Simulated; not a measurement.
# BiBr (P-1): band gap by G0W0 on LDA, part 2 of 2

How far does one-shot GW move the LDA gap of BiBr (P-1)?

LDA, then G0W0 on it, plane waves, PAW. Known limits of the many-body steps: finite bands, screening cutoff and k mesh; no spin-orbit coupling in G0W0.

So far. Step 2 (Bands along the symmetry lines): Over mesh and path the gap is 0.551 eV, direct, at k = (0.000, -0.500, 0.500).

## 3. G0W0 on the 6×4×2 mesh

G0W0 replaces the xc potential by a self-energy built once from the orbitals of the start. Levels are corrected in the window of bands that the input names, at points of the mesh.

This step: G0W0 on LDA, plane waves, PAW.

input.yaml

```yaml
crystal:
  lattice:
    - [4.2504327707, 0.0, 0.0]
    - [-2.1208584987, 7.0090074324, 0.0]
    - [-2.1125146489, -0.6960063058, 19.7704046446]
  atoms:
    - { symbol: Bi, position: [0.17554725, 0.34800729, 0.00344024] }
    - { symbol: Bi, position: [0.82445275, 0.65199271, 0.99655976] }
    - { symbol: Bi, position: [0.67197691, 0.84734533, 0.49683472] }
    - { symbol: Bi, position: [0.05701877, 0.26624768, 0.85048388] }
    - { symbol: Bi, position: [0.94298123, 0.73375232, 0.14951612] }
    - { symbol: Bi, position: [0.32802309, 0.15265467, 0.50316528] }
    - { symbol: Bi, position: [0.72333676, 0.80208322, 0.65026118] }
    - { symbol: Bi, position: [0.27666324, 0.19791678, 0.34973882] }
    - { symbol: Br, position: [0.32600415, 0.46646631, 0.18428223] }
    - { symbol: Br, position: [0.07144875, 0.52433708, 0.6225725] }
    - { symbol: Br, position: [0.55952343, 0.00147823, 0.11579212] }
    - { symbol: Br, position: [0.44047657, 0.99852177, 0.88420788] }
    - { symbol: Br, position: [0.92855125, 0.47566292, 0.3774275] }
    - { symbol: Br, position: [0.37755265, 0.07719005, 0.68432542] }
    - { symbol: Br, position: [0.62244735, 0.92280995, 0.31567458] }
    - { symbol: Br, position: [0.67399585, 0.53353369, 0.81571777] }
kpoints:
  mp_grid: { grid: [6, 4, 2] }
hamiltonian:
  xc: lda
  pseudopotentials: { kind: paw, source: dft }
scf:
  occupations: { method: fixed }
gw:
  n_empty_bands: 783
  ecut_chi: 70.0
  qp_bands: [v4, c4]
  qp_kpoints: band_edges
  screening: { model: contour_deformation }
```

The run is started by

```
$ dft run input.yaml --threads 16 --pin off --max-ram 82944MiB --backend cuda --events-out ev --progress --plain --runs-dir out --devices 1 --max-vram 78GiB
```

Numbers of over 12 decimals in the logs are rounded to 6 here.

Log:

```text
GPUs: using 1 of 1 available (devices: 1).
[...]
Crystal: 16 atoms, lattice volume = 588.986 Å³
Basis set: ecut = 680 eV, 23633 PW (Γ)
Bands: 192, of which v1, the nominal top of the filled ones, is band 160 counted from 1 (159 counted from 0)
Symmetry: 2 space group operations
[...]
k-points: 28 of 48
[...]
SCF iter   1: F=—  HF=-174505.282771 eV  |F-HF|=—  |Δ(HF+E_count)|=         —  Δρ=9.45e-2  dr2=3.15e2  ethr=3.10e-3  ⟨swp⟩=5.0  Hψ=16022  notcnv=0  defer=789
[...]
SCF iter   6: F=—  HF=-174467.404288 eV  |F-HF|=—  |Δ(HF+E_count)|=   2.97e-2  Δρ=9.45e-4  dr2=8.96e-3  ethr=3.76e-5  ⟨swp⟩=2.9  Hψ=7799  notcnv=0  defer=840
[...]
SCF iter  10: F=—  HF=-174467.402814 eV  |F-HF|=—  |Δ(HF+E_count)|=   2.09e-6  Δρ=1.43e-5  dr2=2.49e-6  ethr=6.21e-9  ⟨swp⟩=2.0  Hψ=8952  notcnv=0  defer=747
[...]
SCF iter  12: F=-174467.402814 eV  HF=-174467.402814 eV  |F-HF|=2.04e-8  |Δ(HF+E_count)|=   2.25e-8  Δρ=1.43e-6  dr2=3.56e-8  ethr=3.13e-11  ⟨swp⟩=14.3  Hψ=26487  notcnv=0
SCF 1 converged in 12 iterations: F = -174467.402814 eV  dr2 = 3.56e-8
[...]
NSCF: frozen V_eff on 28 k-points
[...]
SCF converged after 12 iterations
[...]
10   164      8.3477   -10.2529    -3.3002   -14.1938  0.7307     9.0054     8.9882  root
    11   157      6.1045   -15.1841     1.1825   -13.8632  0.7249     5.9649     5.9661  root
    11   158      6.1270   -15.2180     1.1902   -13.8928  0.7246     5.9908     5.9919  root
    11   159      6.3667   -14.5805     0.9861   -13.4760  0.7293     6.2475     6.2483  root
    11   160      6.4522   -14.7241     0.9589   -13.6542  0.7315     6.3406     6.3413  root
    11   161      8.2105    -9.9333    -3.1841   -13.7297  0.7391     8.8410     8.8229  root
    11   162      8.2576   -10.1017    -3.2409   -13.9747  0.7368     8.9085     8.8898  root
    11   163      8.3163   -10.0289    -3.3354   -14.0044  0.7328     8.9743     8.9564  root
    11   164      8.3269   -10.1874    -3.3308   -14.1599  0.7306     8.9870     8.9686  root
    12   157      6.0665   -14.9459     1.2248   -13.5802  0.7217     5.9244     5.9257  root
    12   158      6.1259   -15.1609     1.2327   -13.7949  0.7225     5.9915     5.9927  root
    12   159      6.2075   -15.0443     1.1308   -13.7642  0.7285     6.0568     6.0582  root
    12   160      6.2563   -15.0288     1.0962   -13.7938  0.7297     6.1164     6.1175  root
    12   161      8.1214    -9.6508    -3.1650   -13.4303  0.7452     8.7517     8.7359  root
    12   162      8.2548    -9.8965    -3.2756   -13.8124  0.7381     8.9104     8.8952  root
    12   163      8.3100    -9.8192    -3.3287   -13.7887  0.7362     8.9674     8.9508  root
    12   164      8.3377    -9.8292    -3.3536   -13.8204  0.7334     8.9931     8.9752  root
    13   157      6.0686   -14.9158     1.2175   -13.5583  0.7218     5.9273     5.9286  root
    13   158      6.1336   -15.4029     1.2874   -13.9755  0.7227     5.9924     5.9936  root
    13   159      6.2189   -15.2560     1.1725   -13.9300  0.7290     6.0641     6.0655  root
    13   160      6.2863   -15.0428     1.0929   -13.8113  0.7299     6.1466     6.1477  root
    13   161      8.1530    -9.6062    -3.2109   -13.4386  0.7438     8.7901     8.7745  root
    13   162      8.1798    -9.5553    -3.2153   -13.3883  0.7446     8.8147     8.7974  root
    13   163      8.2887    -9.9429    -3.3357   -13.9220  0.7334     8.9494     8.9321  root
    13   164      8.3649    -9.8886    -3.3713   -13.9059  0.7328     9.0288     9.0109  root
    20   157      5.6807   -16.5449     1.8526   -14.4593  0.7141     5.4434     5.4477  root
    20   158      5.8016   -16.0822     1.5935   -14.2914  0.7202     5.6016     5.6043  root
    20   159      5.9788   -14.8008     1.1551   -13.5069  0.7241     5.8386     5.8399  root
    20   160      6.0270   -14.8995     1.1320   -13.6225  0.7277     5.8807     5.8820  root
    20   161      8.0605    -9.1028    -3.1326   -12.7631  0.7520     8.6435     8.5882  root ?
    20   162      8.1663    -9.2708    -3.1439   -12.9413  0.7484     8.7472     8.6929  root ?
    20   163      8.3437    -9.5163    -3.1608   -13.2541  0.7443     8.9408     8.9207  root ?
    20   164      8.8164   -10.0446    -3.4449   -14.1682  0.7313     9.5082     9.4951  root
    21   157      5.6733   -16.2104     1.7600   -14.2293  0.7140     5.4485     5.4523  root
    21   158      5.7778   -16.0141     1.6195   -14.1889  0.7188     5.5691     5.5722  root
    21   159      5.9796   -14.8111     1.1641   -13.5036  0.7243     5.8349     5.8363  root
    21   160      6.0369   -15.1350     1.1771   -13.8144  0.7275     5.8922     5.8934  root
    21   161      8.0794    -9.1247    -3.1326   -12.7830  0.7508     8.6591     8.6051  root ?
    21   162      8.1518    -9.3490    -3.1520   -13.0315  0.7490     8.7407     8.6823  root ?
    21   163      8.4418    -9.5687    -3.2011   -13.3639  0.7416     9.0512     9.0360  root
    21   164      8.7082    -9.8702    -3.3602   -13.8764  0.7367     9.3710     9.3542  root
    26   157      5.5690   -14.8124     1.3617   -13.2710  0.7160     5.3868     5.3892  root *
    26   158      5.6158   -14.9687     1.3222   -13.4919  0.7177     5.4595     5.4612  root *
    26   159      5.6706   -15.2623     1.4194   -13.6578  0.7201     5.4830     5.4854  root *
    26   160      5.8409   -15.3881     1.3293   -13.8908  0.7248     5.6712     5.6730  root *
    26   161      8.4666    -9.3855    -3.2596   -13.2510  0.7445     9.0901     9.0725  root *
    26   162      8.7212    -9.5491    -3.3563   -13.5293  0.7369     9.3608     9.3450  root *
    26   163      8.7879    -9.6961    -3.4202   -13.7694  0.7343     9.4577     9.4410  root *
    26   164      8.9012    -9.9602    -3.4510   -14.0738  0.7312     9.5813     9.5636  root *
    27   157      5.5550   -14.9600     1.3944   -13.3914  0.7155     5.3785     5.3808  root
    27   158      5.5756   -14.7851     1.3748   -13.2274  0.7155     5.3902     5.3928  root
    27   159      5.7826   -15.4397     1.3534   -13.9219  0.7239     5.6165     5.6183  root
    27   160      5.7979   -15.3257     1.3379   -13.8178  0.7236     5.6260     5.6279  root
    27   161      8.5236    -9.4174    -3.3056   -13.3458  0.7427     9.1617     9.1465  root
    27   162      8.6040    -9.5374    -3.2822   -13.4284  0.7410     9.2291     9.2129  root
    27   163      8.8174    -9.7063    -3.4217   -13.7802  0.7342     9.4862     9.4696  root
    27   164      8.9400    -9.9916    -3.4903   -14.1530  0.7283     9.6286     9.6111  root
```

Wall time 7.1 min (1 × NVIDIA GB200 (shared by 2 runs) with 16 threads of Arm Neoverse V2, shared host); peak memory 17 GiB; 17 min of CPU time.

Numbers from this step:

* bands summed: 943
* RPA ε∞ on this mesh (eigenvalues): 6.828, 9.105, 13.82
* plane waves in the screening matrix: 767
* q-points in the mesh: 48
* G0W0 gap over the corrected points: 1.156 eV
* k of the valence top: 0, -0.5, -0.5
* k of the conduction bottom: 0, -0.5, -0.5
* starting gap on the mesh: 0.5536 eV
* Z at the valence top: 0.7340
* Z at the conduction bottom: 0.7541
* least direct G0W0 gap over the corrected points: 1.156 eV

Over 18 of 28 irreducible mesh points the G0W0 gap is 1.156 eV, direct, at k = (0.000, -0.500, -0.500). The LDA gap of this run on the mesh is 0.554 eV. The two states that bound the G0W0 gap lie that far apart at the start, so the correction of the gap is 1.156 − 0.554 = +0.602 eV. The start of this run differs from the step before in files (soft_2 PAW and hard PAW) and plane-wave cutoff (420 eV and 680 eV). The program's warnings for this run: eigensolver not converged; metallic iterate. The program marks 18 of the 144 corrected levels as in doubt (Σc rises), among them the conduction bottom.

Labels follow the order of the start: v1 is the top filled band, c1 the lowest empty one; levels that stay degenerate share a row, the window can cut a multiplet, doubted levels are not marked in this list, bands outside the window were not corrected, and the list may be a part of the corrected levels. Levels before and after the correction, in eV, zero at the valence-band top of each column:

```csv
,conduction bottom,valence top
Kohn-Sham,0.55,0.00
G0W0,1.16,0.00
```

|  | level | occupation | energy (eV) |
| --- | --- | --- | --- |
| Kohn-Sham | (0 -0.5 -0.5) v4 | 2 | -0.158 |
| Kohn-Sham | (0 -0.5 -0.5) v3 | 2 | -0.114 |
| Kohn-Sham | (0 -0.5 -0.5) v2 | 2 | -0.062 |
| Kohn-Sham | (0 -0.5 -0.5) v1 | 2 | 0.000 |
| Kohn-Sham | (0 -0.5 -0.5) c1 | 0 | 0.554 |
| Kohn-Sham | (0 -0.5 -0.5) c2 | 0 | 0.578 |
| Kohn-Sham | (0 -0.5 -0.5) c3 | 0 | 0.951 |
| Kohn-Sham | (0 -0.5 -0.5) c4 | 0 | 0.975 |
| G0W0 | (0 -0.5 -0.5) v4 | 2 | -0.173 |
| G0W0 | (0 -0.5 -0.5) v3 | 2 | -0.125 |
| G0W0 | (0 -0.5 -0.5) v2 | 2 | -0.077 |
| G0W0 | (0 -0.5 -0.5) v1 | 2 | 0.000 |
| G0W0 | (0 -0.5 -0.5) c1 | 0 | 1.156 |
| G0W0 | (0 -0.5 -0.5) c2 | 0 | 1.183 |
| G0W0 | (0 -0.5 -0.5) c3 | 0 | 1.555 |
| G0W0 | (0 -0.5 -0.5) c4 | 0 | 1.584 |

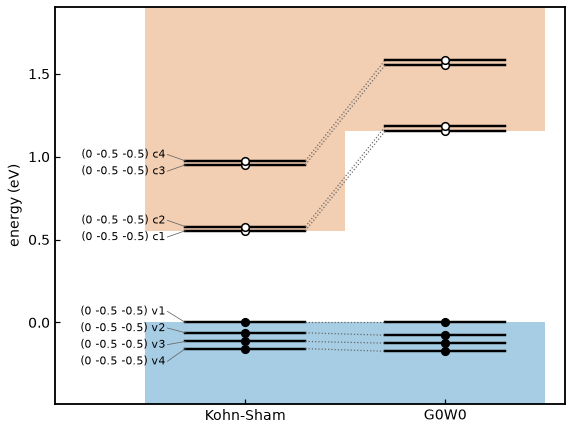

Levels before and after the correction. Shaded: valence and conduction bands. Filled marks are occupied levels, open marks empty ones.

The parts of the quasiparticle energy for the two states that bound the G0W0 gap, in eV on the run's own scale (QP = start + Σx + Σc − Vxc, with Σc at the quasiparticle energy):

```csv
edge,k,band,start,Σx,Σc,Vxc,Z,QP
valence top,"(0.000, -0.500, -0.500)",160,6.688,−14.517,0.777,−13.664,0.734,6.612
conduction bottom,"(0.000, -0.500, -0.500)",161,7.242,−9.278,−2.992,−12.797,0.754,7.768
```

## 4. Side by side

Each gap is the least one over the points named; times are wall times on shared hosts, not benchmarks. A G0W0 time includes the run's own self-consistent start. Rows marked ? have an edge level that the program doubts. Symmetry makes (0.000, -0.500, 0.500) and (0.000, -0.500, -0.500) one point.

```
    level   mesh       files, cutoff  bands summed, screening                            points  gap (eV)              valence top        conduction bottom  least direct gap (eV)     time
      LDA  6×4×2  soft_2 PAW, 420 eV                        -                     mesh and path     0.551   (0.000, -0.500, 0.500)   (0.000, -0.500, 0.500)                  0.551    2.1 s
G0W0@LDA?  6×4×2    hard PAW, 680 eV               943, 70 eV  18 of 28 irreducible mesh points     1.156  (0.000, -0.500, -0.500)  (0.000, -0.500, -0.500)                  1.156  7.1 min
```

## 5. Results

- LDA gap over mesh and path: 0.551 eV, direct, at k = (0.000, -0.500, 0.500)
- G0W0@LDA gap over 18 of 28 irreducible mesh points: 1.156 eV, direct, at k = (0.000, -0.500, -0.500)
- GW settings: 6×4×2 mesh, 783 empty bands, screening to 70 eV, hard PAW files
- known limits: finite bands, screening cutoff and k mesh; no spin-orbit coupling in G0W0

**Reading.** Over 18 of 28 irreducible mesh points the G0W0 gap is 1.156 eV, direct, at k = (0.000, -0.500, -0.500). The LDA gap of this run on the mesh is 0.554 eV. The two states that bound the G0W0 gap lie that far apart at the start, so the correction of the gap is 1.156 − 0.554 = +0.602 eV. The valence state moves by 6.612 − 6.688 = −0.076 eV and the conduction state by 7.768 − 7.242 = +0.526 eV, on the run's own scale; how far single levels stand from their limit in bands is not shown. Both edges that LDA shows over mesh and path lie at k points where levels were corrected. Levels at other points were not corrected, so a lower G0W0 gap elsewhere in the zone is not ruled out. No second run with other bands and screening cutoff is shown, so the distance to the basis limit is not known. For the G0W0 step: the program's warnings for this run: eigensolver not converged; metallic iterate. The program marks 18 of the 144 corrected levels as in doubt (Σc rises), among them the conduction bottom. The G0W0 runs are scalar-relativistic; no run with spin-orbit coupling is shown, so its effect in this cell, which holds Bi, is not known. No pair of G0W0 runs that differ in the mesh alone is shown (6×4×2 is a supercell whose nearest images lie 26 Å apart), so the error from the mesh is not known here. G0W0 is shown with one set of atomic data (hard PAW), so the error from the files is not known here.

[Paths, hosts, dates, memory and timing lines, banners, echoed tables and standing remarks are left out of the program output.]

[Logs are printed without paths, hosts, clocks, repeated set-up lines and the standing remarks that a program may print on its own settings, such as how far it seeks lower states.]

[Runs of the session that timed out or met a known fault of the program may be left out.]

[Cells called generated may have been cut or substituted from an entry of the Crystallography Open Database or the Materials Project.]

[Hosts, paths, dates, database ids (printed as entryN), source tags and the programs' standing remarks are cut or masked in the printed files.]

[Where an RPA ε∞ is given, it is that of the G0W0 mesh and is not shown converged in it. Names of k-points follow the symmetry that the program found, which can be lower than the space group named. Band edges on a path are those of the sampled points; other points can move an edge, and change direct to indirect where valleys lie close.]

[Hybrid gaps are those of their k-mesh and are not shown converged in it.]
